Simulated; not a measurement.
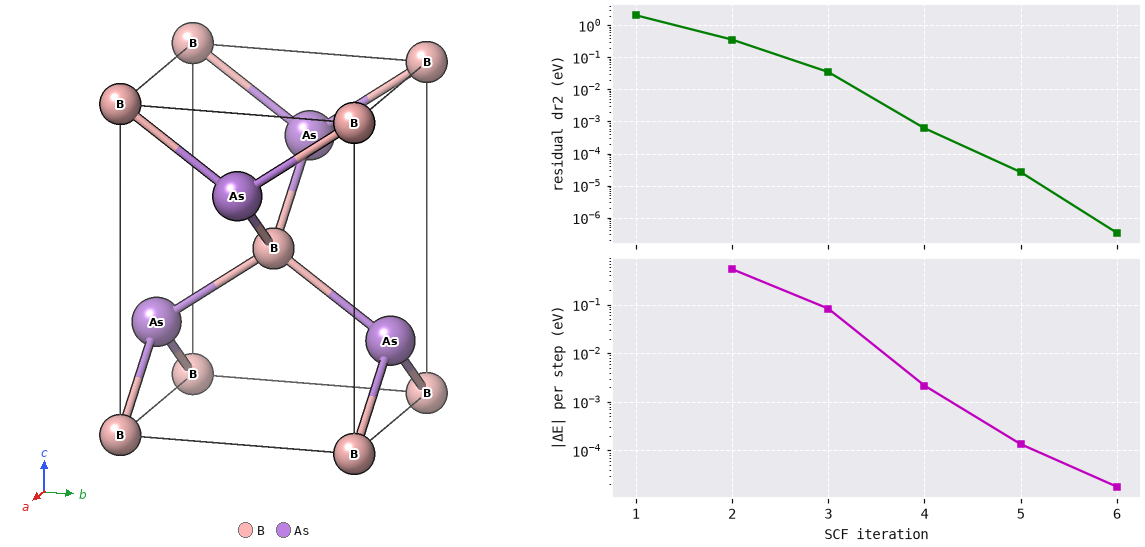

Beside the plot: the structure in its conventional cell.

The plot shows the SCF iterations of a calculation: density residual dr2, step-to-step change of the Harris–Foulkes energy.

BAs (2 atoms in the cell), run with an electronic-structure code.

```
crystal:
  lattice:
    - [0.0, 2.3803670495, 2.4044111611]
    - [2.4044111611, 0.0, 2.4044111611]
    - [2.4044111611, 2.3803670495, 0.0]
  atoms:
    - { symbol: B, position: [0.0, 0.0, 0.0] }
    - { symbol: As, position: [0.75, 0.75, 0.75] }
  symmetry: { detect: false }
basis:
  ecutwfc: 420
kpoints:
  mp_grid: { grid: [10, 10, 10] }
hamiltonian:
  xc: pbe
  pseudopotentials: { kind: paw_fr }
scf:
  occupations: { method: gaussian, width: 0.05 }
output:
  forces: true
  eigenvalues: true
  stress: true
magnetization:
  noncollinear: true
  spin_orbit: true
```

Command:
```bash
dft run input.yaml --threads 1 --pin off --max-ram 2560MiB --backend cpu --events-out ev --progress --plain --runs-dir out
```

Did the calculation converge?

It did not finish: the time limit cut it off after 6 iterations. The residual goes from 2 at the first step to 3 × 10⁻⁷ at the last.

Cost: the run behind this (2 atoms in its input) was stopped at its time limit after 55 s of wall time on one thread of Intel Xeon 6975P-C (Granite Rapids), with a peak memory of 1.5 GiB. The host was shared, and the program was a development build.
